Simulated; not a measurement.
## Field-gradient calculation of TaSi2

The run: field-gradient calculation of TaSi2 (P6₄22, 9 atoms in the cell). Method and program: DFT, PBE, plane waves, PAW, no spin polarisation.

Figures and captions count atoms from 1; the log counts them from 0 in places.

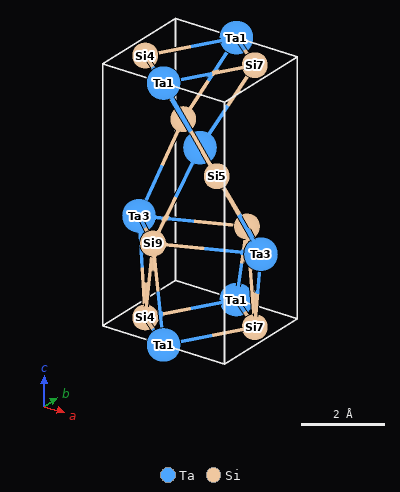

Figure 1. The structure (ball-and-stick view of the cell of the calculation, seen slightly off an axis; atoms are numbered from 1 in the order of the input).

The input:
```yaml
crystal:
  lattice:
    - [4.7839004637, 0.0, 0.0]
    - [-2.3919502318, 4.1429793307, 0.0]
    - [0.0, 0.0, 6.57]
  atoms:
    - { symbol: Ta, position: [0.5, 0.0, 0.0] }
    - { symbol: Ta, position: [0.5, 0.5, 0.6666666667] }
    - { symbol: Ta, position: [0.0, 0.5, 0.3333333333] }
    - { symbol: Si, position: [0.1592431549, 0.3184863098, 0.0] }
    - { symbol: Si, position: [0.8407568451, 0.1592431549, 0.6666666667] }
    - { symbol: Si, position: [0.6815136902, 0.8407568451, 0.3333333333] }
    - { symbol: Si, position: [0.8407568451, 0.6815136902, 0.0] }
    - { symbol: Si, position: [0.1592431549, 0.8407568451, 0.6666666667] }
    - { symbol: Si, position: [0.3184863098, 0.1592431549, 0.3333333333] }
kpoints:
  mp_grid: { grid: [7, 7, 4] }
scf:
  occupations: { method: fermi_dirac, width: 0.05 }
  initial_density: { chi_scale: 0.1 }
hamiltonian:
  xc: pbe
  pseudopotentials: { kind: paw, frozen_core: stored }
output:
  forces: true
  stress: true
  populations: true
  efg: { quadrupole_moments_barn: { Ta: 3.17 } }
  write_density: true
  write_potential: true
  elf: true
  volumetric_format: npy
```

Command:
```bash
dft run input.yaml --threads 1 --pin off --max-ram 3072MiB --backend cpu --events-out ev --progress --plain --runs-dir out
```

The program's output:
```
Ta: output.efg is read without spin–orbit coupling, which moves field gradients at and beside such atoms by some per cent and up to a factor of two; PAW files take it under magnetization.noncollinear and magnetization.spin_orbit
Engine: dft, x86_64-unknown-linux-gnu
Pseudopotentials: kind: paw
Pseudopotential: Ta, paw, valence charge 13, recommended cutoff 420 eV (normal), Ta.paw
Pseudopotential: Si, paw, valence charge 4, recommended cutoff 420 eV (normal), Si.paw
Functional definition: PBE
  parameter kappa = 0.804
  parameter beta = 0.06672455060314922
  exchange = pbe_x(kappa = kappa, mu = beta*pi^2/3)
  correlation = pbe_c(beta = beta)
Crystal: 9 atoms, lattice volume = 130.215 Å³
Basis set: ecut = 420 eV, 2523 PW (Γ), exchange–correlation on 64×64×90 points (8 copies of the dense FFT grid, shifted against one another)
Bands: 41, of which v1, the nominal top of the filled ones, is band 32 counted from 1 (31 counted from 0)
Symmetry: 12 space group operations
Space group: P6422 (ITA 181), of the structure as read, at distance tolerance 5.1e-5 Å
k-points: 24 of 196 (time reversal used)
Non-local potential: Ta, projectors of the file, l = 0: 3, l = 1: 2, l = 2: 2, l = 3: 1
Non-local potential: Si, projectors of the file, l = 0: 2, l = 1: 2, l = 2: 2
PAW form: soft (Blöchl's): semilocal exchange-correlation on the pseudo side does not see the compensation charge
PAW one-centre angular grid: Ta, 590 points (default); XC on 64 Gauss nodes
PAW one-centre angular grid: Si, 110 points (default); XC on 64 Gauss nodes
Initial density: superposition of atomic densities (chi_scale 0.1, normalization cell, long waves kept (reshape's long-wave potential 0.00 eV rms))
Initial wavefunctions: pseudopotential atomic-orbital guess
Functional: x = pbe(κ = 0.804, μ = 0.2195149727645171), c = pbe(β = 0.06672455060314922)
SCF iter   1: F=—  HF=-33616.292298 eV  |F-HF|=—  |Δ(HF+E_count)|=         —  Δρ=3.52e-2  dr2=1.53e0  ethr=3.10e-3  ⟨swp⟩=6.8  Hψ=4520  notcnv=0
preconditioner: auto → Kerker (q_TF=auto, 2.417 Å⁻¹)  [metal: Δε(μ)=0.015 eV  Ē_g=7.375 eV  σ=0.050 eV  W_gap=0.08  n_scr=22 (ndim 8)  ℏωp=20.3 eV  f_vac=0.000  D(μ)=2.93/eV (n_scr^D=22)]
SCF iter   2: F=—  HF=-33616.090760 eV  |F-HF|=—  |Δ(HF+E_count)|=   2.02e-1  Δρ=2.23e-2  dr2=6.27e-1  ethr=2.43e-3  ⟨swp⟩=1.0  Hψ=1177  notcnv=0  defer=13
SCF iter   3: F=—  HF=-33615.930226 eV  |F-HF|=—  |Δ(HF+E_count)|=   1.61e-1  Δρ=1.89e-3  dr2=4.01e-3  ethr=9.95e-4  ⟨swp⟩=2.0  Hψ=1554  notcnv=0  defer=58
SCF iter   4: F=—  HF=-33615.929283 eV  |F-HF|=—  |Δ(HF+E_count)|=   9.44e-4  Δρ=3.43e-4  dr2=1.67e-4  ethr=6.36e-6  ⟨swp⟩=2.3  Hψ=1416  notcnv=0  defer=59
SCF iter   5: F=—  HF=-33615.929258 eV  |F-HF|=—  |Δ(HF+E_count)|=   2.46e-5  Δρ=8.63e-5  dr2=8.94e-6  ethr=2.65e-7  ⟨swp⟩=2.0  Hψ=1311  notcnv=0  defer=59
SCF iter   6: F=—  HF=-33615.929304 eV  |F-HF|=—  |Δ(HF+E_count)|=   4.58e-5  Δρ=1.42e-5  dr2=2.98e-7  ethr=1.42e-8  ⟨swp⟩=2.2  Hψ=1374  notcnv=0  defer=59
SCF iter   7: F=-33615.929304 eV  HF=-33615.929304 eV  |F-HF|=1.56e-9  |Δ(HF+E_count)|=   2.83e-8  Δρ=1.65e-6  dr2=3.60e-9  ethr=1.59e-10  ⟨swp⟩=16.1  Hψ=7010  notcnv=0
SCF 1 converged in 7 iterations: F = -33615.929304 eV  dr2 = 3.60e-9
  greatest PAW one-centre occupation: 1.000 electrons in one spin orbital (limit 2), on the Ta atom at site 2 (counted from 0), in its partial waves of l = 0
SCF converged after 7 iterations
Free energy (F): -33615.929304 eV
Harris-Foulkes:  -33615.929304 eV  (|F-HF|=1.56e-9)
Internal energy: -33615.902945 eV  (E = F + TS)
E sigma→0 (E₀):  -33615.916124 eV
Entropy (-TS):   -0.026359 eV (-2.929 meV/atom)
Fermi energy:    15.192485 eV
--- Per-component energies (eV) ---
  E_band       = -255.552506
  E_kinetic    = 1362.474165
  E_local      = -2337.191483  (includes V_loc(G=0)·N_el)
  E_nonlocal   = 196.404809
  E_hartree    = 894.092256
  E_xc         = -998.514259
  E_vxc        = -908.938799  (∫ρ·V_xc dr)
  E_paw        = -28267.719949  (= ΣΔE_a)
  E_vpaw       = -356.487171  (= ΣTr[D̂ρ^β])
  E_aug_tail   = 0.000488  (compensation charges beyond the density's cutoff)
  E_ewald      = -4465.448972
  E_smearing   = -0.026359  (= −TS)
  E_closure    = 0.000000  (closes the sum)
  Σ components = -33615.929304   (vs F -33615.929304, Δ=0.00e0)
--- Forces (eV/Å), atoms counted from 1 ---
  atom   1  Ta     0.00000000    -0.00000000    -0.00000000
  atom   2  Ta     0.00000000     0.00000000     0.00000000
  atom   3  Ta     0.00000000     0.00000000    -0.00000000
  atom   4  Si    -0.00000000    -0.00196502    -0.00000000
  atom   5  Si     0.00170175    -0.00098251     0.00000000
  atom   6  Si     0.00170175     0.00098251    -0.00000000
  atom   7  Si     0.00000000     0.00196502    -0.00000000
  atom   8  Si    -0.00170175     0.00098251     0.00000000
  atom   9  Si    -0.00170175    -0.00098251    -0.00000000
  max |Σ_I F_I| component: 2.02e-17 eV/Å
--- Stress (GPa, compression-positive) ---
        2.068706      -0.000000      -0.000000
       -0.000000       2.068706       0.000000
        0.000000      -0.000000       3.321712
  P = ⅓ Tr σ = 2.4864 GPa (24.864 kbar)
--- PAW observables at the nuclei: V_zz in 10²¹ V/m², potentials from the cell's mean, atoms counted from 1 ---
  atom   1  Ta V_zz =    +5.791759   η = 0.6374   by run symmetry: allowed   C_q = +443.9398 MHz
            electrostatic potential = -14495.081906 V   contact ρ = none
  atom   2  Ta V_zz =    +5.791759   η = 0.6374   by run symmetry: allowed   C_q = +443.9398 MHz
            electrostatic potential = -14495.081906 V   contact ρ = none
  atom   3  Ta V_zz =    +5.791759   η = 0.6374   by run symmetry: allowed   C_q = +443.9398 MHz
            electrostatic potential = -14495.081906 V   contact ρ = none
  atom   4  Si V_zz =    -2.697816   η = 0.4662   by run symmetry: allowed
            electrostatic potential = -1369.172106 V   contact ρ = none
  atom   5  Si V_zz =    -2.697816   η = 0.4662   by run symmetry: allowed
            electrostatic potential = -1369.172106 V   contact ρ = none
  atom   6  Si V_zz =    -2.697816   η = 0.4662   by run symmetry: allowed
            electrostatic potential = -1369.172106 V   contact ρ = none
  atom   7  Si V_zz =    -2.697816   η = 0.4662   by run symmetry: allowed
            electrostatic potential = -1369.172106 V   contact ρ = none
  atom   8  Si V_zz =    -2.697816   η = 0.4662   by run symmetry: allowed
            electrostatic potential = -1369.172106 V   contact ρ = none
  atom   9  Si V_zz =    -2.697816   η = 0.4662   by run symmetry: allowed
            electrostatic potential = -1369.172106 V   contact ρ = none
--- Band table (eV; the first three rows and the last of 24) ---
  k-point 0: bands = ["-52.4416", "-52.4263", "-52.4263", "-19.1327", "-19.1292", "-19.1292", "-19.0658", "-19.0658", "-18.9673", "-18.9667", "-18.9614", "-18.9614", "1.8197", "5.1367", "5.1367", "8.6519", "9.2411", "9.2411", "9.3592", "9.3592", "10.3898", "11.3436", "11.3436", "11.7124", "12.6585", "12.6585", "12.6979", "12.6979", "12.7625", "13.0019", "13.0019", "13.6975", "15.9319", "18.1868", "18.1868", "18.6331", "18.7471", "18.7607", "19.0917", "19.0917", "19.2291"]
  k-point 1: bands = ["-52.4403", "-52.4314", "-52.4226", "-19.1646", "-19.1223", "-19.0782", "-19.0711", "-19.0710", "-18.9824", "-18.9810", "-18.9714", "-18.9375", "2.0638", "3.8454", "6.4163", "8.8566", "8.8654", "9.3024", "9.7232", "9.7380", "10.2627", "10.3227", "10.7641", "11.1174", "12.4509", "12.7176", "12.9316", "12.9735", "13.0302", "13.1593", "13.5957", "14.2351", "16.6335", "17.5050", "17.9467", "18.4930", "18.6110", "18.7149", "19.0397", "19.0776", "19.2623"]
  k-point 2: bands = ["-52.4365", "-52.4365", "-52.4213", "-19.1772", "-19.0962", "-19.0962", "-19.0738", "-19.0241", "-19.0241", "-18.9802", "-18.9802", "-18.9278", "2.7682", "2.7682", "7.2076", "8.7271", "8.8900", "9.3500", "9.3500", "10.1128", "10.1128", "10.3101", "10.3101", "10.9991", "12.4204", "12.5293", "12.5293", "12.9615", "13.1773", "13.4011", "13.4011", "16.3346", "16.3346", "17.8036", "17.8036", "18.6315", "18.6781", "18.6781", "18.7264", "18.8693", "19.0752"]
  k-point 23: bands = ["-52.4364", "-52.4303", "-52.4275", "-19.1737", "-19.1458", "-19.1449", "-19.0545", "-19.0343", "-18.9944", "-18.9608", "-18.9590", "-18.9377", "4.5472", "4.5815", "5.4049", "6.2258", "6.3681", "7.4650", "9.8558", "9.9551", "10.7141", "10.9359", "12.3147", "12.3802", "12.5514", "12.6353", "12.6489", "12.7691", "14.0797", "14.6726", "14.7008", "15.2202", "16.2778", "16.8730", "16.9579", "17.4676", "17.4860", "18.1098", "18.5225", "18.6701", "18.9218"]
--- Löwdin populations: 9 sites ---
  site symbol       q [e]
     0     Ta     12.8607
     1     Ta     12.8607
     2     Ta     12.8607
     3     Si      3.9660
     4     Si      3.9660
     5     Si      3.9660
     6     Si      3.9660
     7     Si      3.9660
     8     Si      3.9660
  spilling = 0.009877 (of n_electrons = 63.000000)
```

File populations.tsv:
```
# site	symbol	l	j	q
# orbitals = lowdin
# n_electrons = 63.000000
# spilling = 0.009877
0	Ta	0_5S	-	1.937836
0	Ta	0_6S	-	0.523866
0	Ta	1_5P	-	5.983936
0	Ta	2_5D	-	4.415020
1	Ta	0_5S	-	1.937836
1	Ta	0_6S	-	0.523866
1	Ta	1_5P	-	5.983936
1	Ta	2_5D	-	4.415020
2	Ta	0_5S	-	1.937836
2	Ta	0_6S	-	0.523866
2	Ta	1_5P	-	5.983936
2	Ta	2_5D	-	4.415020
3	Si	0_3S	-	1.212879
3	Si	1_3P	-	2.753081
4	Si	0_3S	-	1.212879
4	Si	1_3P	-	2.753081
5	Si	0_3S	-	1.212879
5	Si	1_3P	-	2.753081
6	Si	0_3S	-	1.212879
6	Si	1_3P	-	2.753081
7	Si	0_3S	-	1.212879
7	Si	1_3P	-	2.753081
8	Si	0_3S	-	1.212879
8	Si	1_3P	-	2.753081
```

File rho_z.tsv:
```
# z_ang	rho[e/angstrom^3]
# format = dft-planar-average/11
# lattice	4.783900464	-0.000000000	0.000000000
# lattice	-2.391950232	4.142979331	0.000000000
# lattice	0.000000000	0.000000000	6.570000000
# sites	9
# site	73	2.391950232	-0.000000000	0.000000000
# site	73	1.195975116	2.071489665	4.380000000
# site	73	-1.195975116	2.071489665	2.190000000
# site	14	0.000000000	1.319482199	0.000000000
# site	14	3.641195360	0.659741099	4.380000000
# site	14	1.249245128	3.483238231	2.190000000
# site	14	2.391950232	2.823497132	0.000000000
# site	14	-1.249245128	3.483238231	4.380000000
# site	14	1.142705104	0.659741099	2.190000000
0.000000	6.737031e-1
0.146000	6.641250e-1
0.292000	6.275624e-1
0.438000	5.561660e-1
0.584000	4.626569e-1
0.730000	3.752332e-1
0.876000	3.160408e-1
1.022000	2.899847e-1
1.168000	2.899847e-1
1.314000	3.160408e-1
1.460000	3.752332e-1
1.606000	4.626569e-1
1.752000	5.561660e-1
1.898000	6.275624e-1
2.044000	6.641250e-1
2.190000	6.737031e-1
2.336000	6.641250e-1
2.482000	6.275624e-1
2.628000	5.561660e-1
2.774000	4.626569e-1
2.920000	3.752332e-1
3.066000	3.160408e-1
3.212000	2.899847e-1
3.358000	2.899847e-1
3.504000	3.160408e-1
3.650000	3.752332e-1
3.796000	4.626569e-1
3.942000	5.561660e-1
4.088000	6.275624e-1
4.234000	6.641250e-1
4.380000	6.737031e-1
4.526000	6.641250e-1
4.672000	6.275624e-1
4.818000	5.561660e-1
4.964000	4.626569e-1
5.110000	3.752332e-1
5.256000	3.160408e-1
5.402000	2.899847e-1
5.548000	2.899847e-1
5.694000	3.160408e-1
5.840000	3.752332e-1
5.986000	4.626569e-1
6.132000	5.561660e-1
6.278000	6.275624e-1
6.424000	6.641250e-1
```

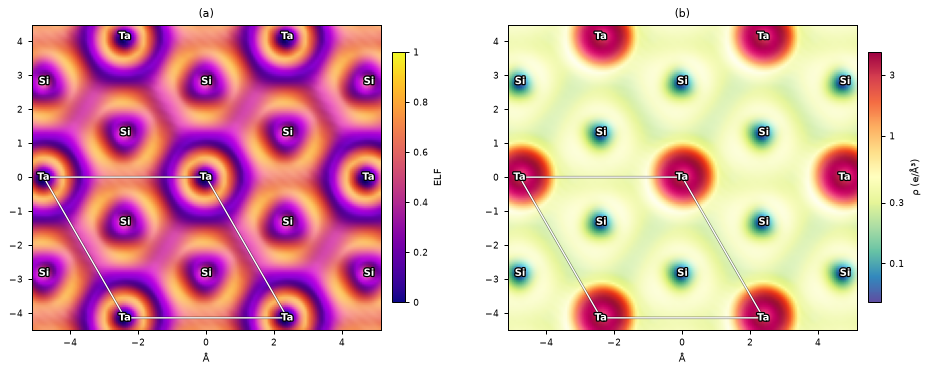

Figure 2. (a) electron localisation function; (b) valence charge density (pseudo) on the (001) plane of the conventional cell. Atoms in the plane: Ta and Si. Si–Si (2.64 Å): ρ at the midpoint is about 0.33 e/Å³, a local maximum along the line; the ELF peaks at about 0.70 between the atoms. Ta–Si (2.73 Å): the density is about 0.34 e/Å³ at the midpoint; the ELF is about 0.40 at the midpoint. Ta–Si (2.82 Å): ρ at the midpoint is about 0.29 e/Å³; the ELF is about 0.40 at the midpoint. Away from the nuclei the density in this plane falls to 0.24 e/Å³ at its lowest. The strong features right at Ta lie inside the PAW spheres (semicore, d or f shells) and say nothing about bonding. In a PAW calculation such maps are meaningful between the atoms, not at the nuclei.

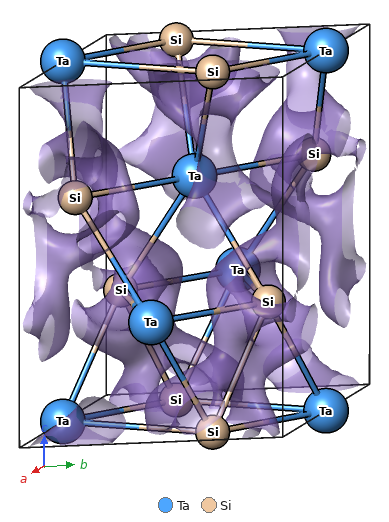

Figure 3. Isosurface of the ELF at 0.65 (purple), seen slightly off an axis. Core shells and regions of very low density are left out. Sticks mark near contacts. The outline is the cell set on symmetry axes. Profiles from the grid: Si–Si (2.56 Å): the ELF peaks at about 0.75 between the atoms, which marks localised, shared-pair bonding. Ta–Si (2.61 Å): the ELF is about 0.40 at the midpoint.

Summary:

```tsv
quantity	value
outcome	converged
space group (tolerance 0.01 Å)	P6₄22 (181)
electrons treated	63
free energy	−33615.9293 eV
Fermi energy	15.192 eV
pressure	2.49 GPa
field gradient V_zz (10²¹ V/m²)	Ta 5.79, Ta 5.79, Ta 5.79, Si −2.70, Si −2.70, Si −2.70, Si −2.70, Si −2.70 (the first 8 of 9 sites)
largest force (length of the vector), held atoms and coordinates included	0.002 eV/Å
hardware	1 thread of AMD EPYC (Zen 4), 64 GiB of memory available, shared host
wall time	8.3 s
peak memory	0.42 GiB
```

Remarks:

Settings chosen away from the usual ones: scf.initial_density.chi_scale = 0.1. The program warns: the field gradients leave out spin–orbit coupling. Spin–orbit coupling is left out, which matters for Ta.
